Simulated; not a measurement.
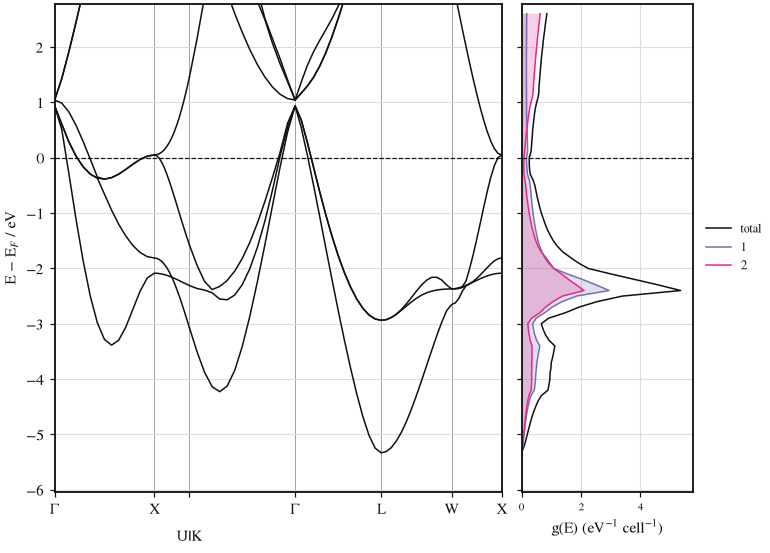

Band structure and density of states. Energies are counted from the Fermi level. The partial curves are projected on Löwdin-orthogonalised atomic shells.

The material is ZrC, space group Fm-3m, 2 atoms in the cell; a = 3.33 Å, b = 3.33 Å, c = 3.33 Å, α = 60.00°, β = 60.00°, γ = 60.00°.

Computed with an electronic-structure code: DFT PBEsol, scalar-relativistic, plane waves, PAW, no spin polarisation, 20×20×20 k mesh, 420 eV cutoff, Gaussian smearing of 0.1 eV.

Question: The numbered curves are projections. Which is which? The candidates: C 2p, Zr 4d.

Answer: 1 is C 2p; 2 is Zr 4d.

Question: Metal, semiconductor or insulator?

Answer: A metal: 4 bands cross the Fermi level along this path.

The cell is at −6 GPa in this functional.

The PBEsol single point behind this (2 atoms in its input) took 12 s on one thread of Intel Xeon 6975P-C (Granite Rapids), with a peak memory of 0.44 GiB. The host was shared, and the program was a development build.
